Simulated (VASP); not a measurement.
# Rb2CuNCl6: accuracy against cost in the smearing, part 4 of 4

Aim: find what the smearing change for Rb2CuNCl6, and what they cost. The atoms are off their equilibrium sites, so that forces can be compared too. The series runs use PBE, on a cell relaxed with PBE. The cell is invented: it takes the structure of a Materials Project entry for Cs2CuAsCl6 (space group 225 there), with some of its atoms replaced by other elements, volume scaled by an estimate. It may not be a known or stable phase. Left out of this account: 2 further runs (self-consistent run: it shows nothing beyond the runs told; self-consistent run: a spoilt try).

VASP 6.6.1; PBE, no spin polarisation; plane waves and PAW (Rb_sv, Cu, Cl, N); invented cell.

Still holding for the runs below: This run has no spin polarisation, although Cu can carry a moment. The k-mesh is coarse for a metal. Oxides and halides of Cu are often magnetic insulators, and a metal at this level, without U or exact exchange, may be an artefact.

So far. Step 10 (Smearing: ISMEAR = 1, SIGMA = 0.05): Against the run before the energy at zero width moves by -0.06 meV an atom and the pressure by +0.03 GPa, after 27 cycles in 4.5 min. The entropy term T·S comes to 0.15 meV an atom in size.

### Step 11. Smearing: ISMEAR = 1, SIGMA = 0.1

INCAR

```
SYSTEM = Rb2CuNCl6
PREC = Accurate
ENCUT = 520
EDIFF = 1E-06
NELM = 100
ISMEAR = 1
SIGMA = 0.1
LREAL = .FALSE.
ALGO = Normal
GGA = PE
NBANDS = 48
LORBIT = 11
LWAVE = .FALSE.
LCHARG = .FALSE.
KPAR = 4
ISIF = 2
```

POSCAR

```
Rb2CuNCl6
1.0
    0.0000000000      4.8164154268      4.8164154268
    4.8164154268      0.0000000000      4.8164154268
    4.8164154268      4.8164154268      0.0000000000
Rb Cu Cl N
2 1 6 1
Direct
    0.7521530000      0.7454630000      0.7588560000
    0.2476110000      0.2451420000      0.2511600000
    0.5018540000      0.5019570000      0.4879290000
    0.7510290000      0.2401750000      0.2574910000
    0.2499980000      0.2554020000      0.7451750000
    0.2487820000      0.7522080000      0.7522220000
    0.2445870000      0.7426180000      0.2548610000
    0.7518600000      0.2497790000      0.7537130000
    0.7599840000      0.7457020000      0.2528220000
   -0.0062960000     -0.0021070000      0.0036180000
```

KPOINTS

```
Automatic mesh
0
Gamma
5 5 5
0 0 0
```

The projector-augmented-wave data sets are Rb_sv, Cu, Cl and N (PBE family, release 64).

Command:

```console
$ mpirun -np 4 vasp_std
```

What it wrote:

```text
[... set-up lines as in an earlier step ...]
 entering main loop
       N       E                     dE             d eps       ncg     rms          rms(c)
DAV:   1     0.714755240680E+03    0.71476E+03   -0.32853E+04  6048   0.151E+03
DAV:   2     0.707462536876E+02   -0.64401E+03   -0.60442E+03  6608   0.351E+02
DAV:   3    -0.305159891933E+02   -0.10126E+03   -0.98377E+02  8456   0.145E+02
DAV:   4    -0.362598488907E+02   -0.57439E+01   -0.56793E+01  8272   0.340E+01
[...]
DAV:  22    -0.297907187508E+02   -0.10469E-05   -0.17414E-05  8248   0.729E-02    0.142E-02
DAV:  23    -0.297907180413E+02    0.70947E-06   -0.12536E-05  7368   0.413E-02    0.105E-02
DAV:  24    -0.297907182451E+02   -0.20382E-06   -0.93096E-06  6296   0.439E-02
   1 F= -.29790718E+02 E0= -.29789927E+02  d E =-.237361E-02
```

Elapsed: 3.7 min, on 4 MPI ranks of Intel Xeon 6975P-C (Granite Rapids), shared host; peak memory 3.2 GiB; 15 min of CPU time.

From OUTCAR (step 11):

```text
  Total        0.3810946      0.4083851      0.3040995     -0.0375298      0.1210300      0.0107654
  in kB        2.7323830      2.9280514      2.1803413     -0.2690821      0.8677643      0.0771859
  external PRESSURE =       2.6135919 kB  Pullay stress =       0.0000000 kB

 POSITION                                       TOTAL-FORCE (eV/Angst)
 -----------------------------------------------------------------------------------
      7.24543      7.27765      7.21314         0.016478     -0.051499     -0.020872
      2.39040      2.40229      2.37330        -0.030911      0.032333      0.027516
      4.76770      4.76721      4.83477         0.211056      0.194210     -0.123695
      2.39697      4.85745      4.77405        -0.268863     -0.051848      0.067735
      4.81919      4.79317      2.43422         0.002455      0.097331     -0.170497
      7.24596      4.82125      4.82118         0.168395      0.003601      0.025997
      4.80427      2.40555      4.75479         0.000765     -0.192858      0.172149
      4.83323      7.25147      4.82431        -0.000549      0.255752     -0.050167
      4.80931      4.87809      7.25201         0.015316     -0.143262      0.223295
      4.82369      4.80352      9.59236        -0.114142     -0.143760     -0.151461
 -----------------------------------------------------------------------------------
    total drift:                               -0.000075     -0.000205     -0.000113

  FREE ENERGIE OF THE ION-ELECTRON SYSTEM (eV)
  ---------------------------------------------------
  free  energy   TOTEN  =       -29.7907182451 eV

  energy  without entropy=      -29.7883446343  energy(sigma->0) =      -29.78992704

[... 2 parts as in an earlier step ...]

[... 1 further part left out ...]
[key lines of the parts left out:]
E-fermi :   1.3615
```

Against the run before the energy at zero width moves by -0.11 meV an atom and the pressure by +0.02 GPa, after 24 cycles in 3.7 min. The entropy term T·S comes to 0.24 meV an atom in size.

### Step 12. Smearing: ISMEAR = 1, SIGMA = 0.2

INCAR, as its differences from that of step 11:

```diff
@@ -6,3 +6,3 @@
 ISMEAR = 1
-SIGMA = 0.1
+SIGMA = 0.2
 LREAL = .FALSE.
```

POSCAR is that of step 11.

KPOINTS is that of step 11.

Command:

```console
$ mpirun -np 4 vasp_std
```

What it wrote:

```text
[... set-up lines as in an earlier step ...]
 entering main loop
       N       E                     dE             d eps       ncg     rms          rms(c)
DAV:   1     0.714755646321E+03    0.71476E+03   -0.32853E+04  6048   0.151E+03
DAV:   2     0.707469936823E+02   -0.64401E+03   -0.60444E+03  6608   0.351E+02
DAV:   3    -0.305680761014E+02   -0.10132E+03   -0.98372E+02  8456   0.145E+02
DAV:   4    -0.363194883433E+02   -0.57514E+01   -0.56893E+01  8272   0.340E+01
[...]
DAV:  24    -0.297894645748E+02    0.13494E-05   -0.25360E-06  5128   0.109E-02    0.164E-02
DAV:  25    -0.297894626591E+02    0.19157E-05   -0.64111E-06  5960   0.457E-02    0.648E-03
DAV:  26    -0.297894624283E+02    0.23079E-06   -0.49431E-07  4144   0.123E-02
   1 F= -.29789462E+02 E0= -.29792429E+02  d E =0.890085E-02
```

It took 4 min on 4 MPI ranks; peak memory 3.3 GiB; 16 min of CPU time.

From OUTCAR (step 12):

```text
  Total        0.2309678      0.2648897      0.1706687     -0.0378298      0.1249464      0.0113438
  in kB        1.6559992      1.8992141      1.2236655     -0.2712332      0.8958445      0.0813332
  external PRESSURE =       1.5929596 kB  Pullay stress =       0.0000000 kB

 POSITION                                       TOTAL-FORCE (eV/Angst)
 -----------------------------------------------------------------------------------
      7.24543      7.27765      7.21314         0.016430     -0.051525     -0.020720
      2.39040      2.40229      2.37330        -0.030921      0.032326      0.027685
      4.76770      4.76721      4.83477         0.209517      0.192576     -0.122388
      2.39697      4.85745      4.77405        -0.272299     -0.051826      0.067407
      4.81919      4.79317      2.43422         0.002699      0.097560     -0.177163
      7.24596      4.82125      4.82118         0.172131      0.003751      0.025732
      4.80427      2.40555      4.75479         0.000889     -0.197248      0.171889
      4.83323      7.25147      4.82431        -0.000337      0.259918     -0.050508
      4.80931      4.87809      7.25201         0.015479     -0.143237      0.230525
      4.82369      4.80352      9.59236        -0.113588     -0.142295     -0.152457
 -----------------------------------------------------------------------------------
    total drift:                                0.000014     -0.000130     -0.000588

  FREE ENERGIE OF THE ION-ELECTRON SYSTEM (eV)
  ---------------------------------------------------
  free  energy   TOTEN  =       -29.7894624283 eV

  energy  without entropy=      -29.7983632821  energy(sigma->0) =      -29.79242938

[... 2 parts as in an earlier step ...]

[... 1 further part left out ...]
[key lines of the parts left out:]
E-fermi :   1.3697
```

Against the run before the energy at zero width moves by -0.25 meV an atom and the pressure by -0.10 GPa, after 26 cycles in 4 min. The entropy term T·S comes to 0.89 meV an atom in size.

### Step 13. Smearing: ISMEAR = 1, SIGMA = 0.5

INCAR, as its differences from that of step 12:

```diff
@@ -6,3 +6,3 @@
 ISMEAR = 1
-SIGMA = 0.2
+SIGMA = 0.5
 LREAL = .FALSE.
```

POSCAR is that of step 12.

KPOINTS is that of step 12.

Command:

```console
$ mpirun -np 4 vasp_std
```

What it wrote:

```text
[... set-up lines as in an earlier step ...]
 entering main loop
       N       E                     dE             d eps       ncg     rms          rms(c)
DAV:   1     0.714763660073E+03    0.71476E+03   -0.32853E+04  6048   0.151E+03
DAV:   2     0.707537549068E+02   -0.64401E+03   -0.60450E+03  6608   0.351E+02
DAV:   3    -0.307371218539E+02   -0.10149E+03   -0.98346E+02  8456   0.145E+02
DAV:   4    -0.365050520327E+02   -0.57679E+01   -0.56936E+01  8272   0.341E+01
[...]
DAV:  22    -0.297453625751E+02    0.73255E-05   -0.11816E-05  8744   0.853E-02    0.208E-02
DAV:  23    -0.297453585610E+02    0.40141E-05   -0.95429E-06  7024   0.547E-02    0.645E-03
DAV:  24    -0.297453593498E+02   -0.78878E-06   -0.41685E-06  5880   0.290E-02
   1 F= -.29745359E+02 E0= -.29800210E+02  d E =0.164552E+00
```

It took 3.8 min on 4 MPI ranks; peak memory 3.3 GiB; 15 min of CPU time.

Parts of OUTCAR (step 13):

```text
  Total        0.1772954      0.2169454      0.1234973     -0.0358366      0.1288901      0.0148024
  in kB        1.2711776      1.5554614      0.8854545     -0.2569423      0.9241197      0.1061305
  external PRESSURE =       1.2373645 kB  Pullay stress =       0.0000000 kB

 POSITION                                       TOTAL-FORCE (eV/Angst)
 -----------------------------------------------------------------------------------
      7.24543      7.27765      7.21314         0.015973     -0.051800     -0.020353
      2.39040      2.40229      2.37330        -0.030697      0.032389      0.028063
      4.76770      4.76721      4.83477         0.218271      0.197171     -0.137726
      2.39697      4.85745      4.77405        -0.263642     -0.053653      0.064644
      4.81919      4.79317      2.43422         0.002226      0.095006     -0.168276
      7.24596      4.82125      4.82118         0.169808      0.000812      0.023333
      4.80427      2.40555      4.75479        -0.000110     -0.189981      0.168914
      4.83323      7.25147      4.82431        -0.000409      0.257445     -0.053273
      4.80931      4.87809      7.25201         0.015047     -0.144079      0.234585
      4.82369      4.80352      9.59236        -0.126467     -0.143310     -0.139911
 -----------------------------------------------------------------------------------
    total drift:                                0.000103      0.000183     -0.000611

  FREE ENERGIE OF THE ION-ELECTRON SYSTEM (eV)
  ---------------------------------------------------
  free  energy   TOTEN  =       -29.7453593498 eV

  energy  without entropy=      -29.9099117200  energy(sigma->0) =      -29.80021014

[... 2 parts as in an earlier step ...]

[... 1 further part left out ...]
[key lines of the parts left out:]
E-fermi :   1.2101
```

Against the run before the energy at zero width moves by -0.78 meV an atom and the pressure by -0.04 GPa, after 24 cycles in 3.8 min. The entropy term T·S comes to 16.46 meV an atom in size.

### Step 14. Smearing: ISMEAR = -5

INCAR, as its differences from that of step 13:

```diff
@@ -5,4 +5,4 @@
 NELM = 100
-ISMEAR = 1
-SIGMA = 0.5
+ISMEAR = -5
+SIGMA = 0.05
 LREAL = .FALSE.
```

POSCAR is that of step 13.

KPOINTS is that of step 13.

Command:

```console
$ mpirun -np 4 vasp_std
```

What it wrote:

```text
[... set-up lines as in an earlier step ...]
 entering main loop
       N       E                     dE             d eps       ncg     rms          rms(c)
DAV:   1     0.714775206921E+03    0.71478E+03   -0.32853E+04  6048   0.151E+03
DAV:   2     0.707385759310E+02   -0.64404E+03   -0.60484E+03  6608   0.351E+02
DAV:   3    -0.305009459574E+02   -0.10124E+03   -0.98397E+02  8456   0.145E+02
DAV:   4    -0.362391523468E+02   -0.57382E+01   -0.56754E+01  8272   0.340E+01
[...]
DAV:  26    -0.297785392287E+02    0.43451E-04   -0.13490E-06  4120   0.260E-02    0.135E-03
DAV:  27    -0.297785368261E+02    0.24026E-05   -0.32538E-07  4104   0.635E-03    0.116E-03
DAV:  28    -0.297785369987E+02   -0.17260E-06   -0.42659E-07  4096   0.523E-03
   1 F= -.29778537E+02 E0= -.29778537E+02  d E =0.000000E+00
 -----------------------------------------------------------------------------
|                                                                             |
|           W    W    AA    RRRRR   N    N  II  N    N   GGGG   !!!           |
|           W    W   A  A   R    R  NN   N  II  NN   N  G    G  !!!           |
|           W    W  A    A  R    R  N N  N  II  N N  N  G       !!!           |
|           W WW W  AAAAAA  RRRRR   N  N N  II  N  N N  G  GGG   !            |
|           WW  WW  A    A  R   R   N   NN  II  N   NN  G    G                |
|           W    W  A    A  R    R  N    N  II  N    N   GGGG   !!!           |
|                                                                             |
|     Tetrahedron method does not include variations of the Fermi             |
|     occupations, so forces and stress will be inaccurate. We suggest        |
|     using a different smearing scheme ISMEAR = 1 or 2 for metals in         |
|     relaxations.                                                            |
|                                                                             |
 -----------------------------------------------------------------------------
```

It took 4.2 min on 4 MPI ranks; peak memory 3.3 GiB; 17 min of CPU time.

OUTCAR, selected parts (step 14):

```text
  Total        0.3289617      0.3655641      0.2622038     -0.0399887      0.1315287      0.0141364
  in kB        2.3585991      2.6210321      1.8799560     -0.2867124      0.9430379      0.1013553
  external PRESSURE =       2.2865291 kB  Pullay stress =       0.0000000 kB

 POSITION                                       TOTAL-FORCE (eV/Angst)
 -----------------------------------------------------------------------------------
      7.24543      7.27765      7.21314         0.016309     -0.051535     -0.020429
      2.39040      2.40229      2.37330        -0.030833      0.032380      0.028007
      4.76770      4.76721      4.83477         0.203408      0.186433     -0.119393
      2.39697      4.85745      4.77405        -0.294160     -0.049249      0.062446
      4.81919      4.79317      2.43422         0.003710      0.096050     -0.180492
      7.24596      4.82125      4.82118         0.197546      0.003030      0.023991
      4.80427      2.40555      4.75479        -0.000059     -0.216025      0.166591
      4.83323      7.25147      4.82431         0.001335      0.283675     -0.053777
      4.80931      4.87809      7.25201         0.014541     -0.141779      0.263944
      4.82369      4.80352      9.59236        -0.111796     -0.142979     -0.170890
 -----------------------------------------------------------------------------------
    total drift:                                0.000262      0.000442     -0.001146

  FREE ENERGIE OF THE ION-ELECTRON SYSTEM (eV)
  ---------------------------------------------------
  free  energy   TOTEN  =       -29.7785369987 eV

  energy  without entropy=      -29.7785369987  energy(sigma->0) =      -29.77853700

[... 2 parts as in an earlier step ...]

[... 1 further part left out ...]
[key lines of the parts left out:]
E-fermi :   1.2687
```

With tetrahedra the forces and stress of a metal are not exact derivatives of the energy.

Against the first of the series the energy at zero width moves by +1.01 meV an atom while the pressure stays within 0.01 GPa, after 28 cycles in 4.2 min.

### Step 15. The smearing series as a table

This step: convergence of PBE results with the smearing; plane waves and PAW; invented cell (VASP 6.6.1).

This step runs nothing: it gathers the runs above.

One cell and one 5×5×5 mesh. Free energy against width, by row:

```tsv
Fermi-Dirac width σ (eV)	free energy less that at the narrowest width (meV/atom)
0.01	0
0.05	-0.64
0.1	-2.37
0.2	-13.51
0.5	-140.3
```

Differences are taken from the run with ISMEAR = -1, SIGMA = 0.01. Results of the series, by row:

```tsv
setting	status	energy less the reference (meV/atom)	pressure (GPa)	largest force difference (meV/Å)	SCF cycles	wall time (s)
ISMEAR = -1, SIGMA = 0.01	converged	0	0.2318	0	27	307.1
ISMEAR = -1, SIGMA = 0.05	converged	-0.2199	0.2484	5.501	24	248
ISMEAR = -1, SIGMA = 0.1	converged	0.2756	0.2438	15.15	26	254
ISMEAR = -1, SIGMA = 0.2	converged	4.171	0.4953	55.24	34	324
ISMEAR = -1, SIGMA = 0.5	converged	24.49	1.883	323.9	36	356.1
ISMEAR = 1, SIGMA = 0.01	converged	0.04195	0.2065	4.793	24	229
ISMEAR = 1, SIGMA = 0.05	converged	-0.02104	0.2383	1.838	27	272
ISMEAR = 1, SIGMA = 0.1	converged	-0.1332	0.2614	6.266	24	223
ISMEAR = 1, SIGMA = 0.2	converged	-0.3835	0.1593	13.15	26	243
ISMEAR = 1, SIGMA = 0.5	converged	-1.162	0.1237	17.21	24	230
ISMEAR = -5	converged	1.006	0.2287	46.57	28	251
```

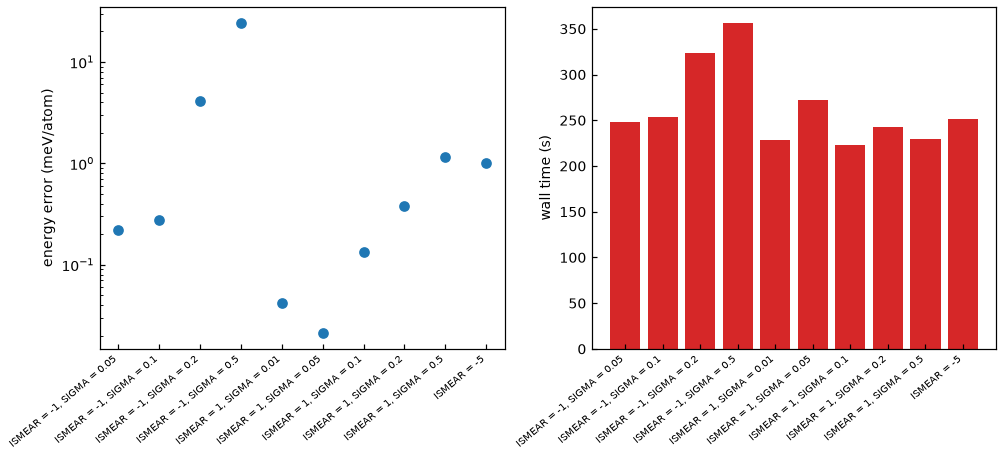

The energy error in size, against the reference run (errors under 0.01 are drawn at 0.01), and the wall time by setting.

### Step 16. Summary of results

* spread of the pressure over the smearing: 1.76 GPa
* spread of the energy over the smearing: 25.7 meV/atom

In words: The usual rule keeps the entropy term T·S under 1 meV an atom, which holds up to a width of 0.05 eV for Fermi-Dirac and 0.2 eV for first-order Methfessel-Paxton. That rule is made for Methfessel-Paxton; with the other schemes the zero-width estimate is the energy to use. Farthest in energy from the narrowest smearing lies ISMEAR = -1, SIGMA = 0.5 (+24.5 meV an atom, +1.65 GPa, 323.9 meV/Å in forces). On a fixed mesh a narrow width is not the exact answer for a metal: it samples the Fermi surface more noisily.

[Lines on the potential files, build, host, timing and source positions are cut from VASP's logs without a mark.]

[Logs are printed without paths, hosts, clocks, repeated set-up lines and the standing remarks that a program may print on its own settings, such as how far it seeks lower states.]

[Hosts, paths, dates, database ids (printed as entryN), source tags and the programs' standing remarks are cut or masked in the printed files.]

[A measured line is paired with the nearest computed mode of its activity, which favours agreement.]

[In band tables of VASP the shares of atoms and orbitals are scaled to a sum of 1 inside the atoms' spheres.]
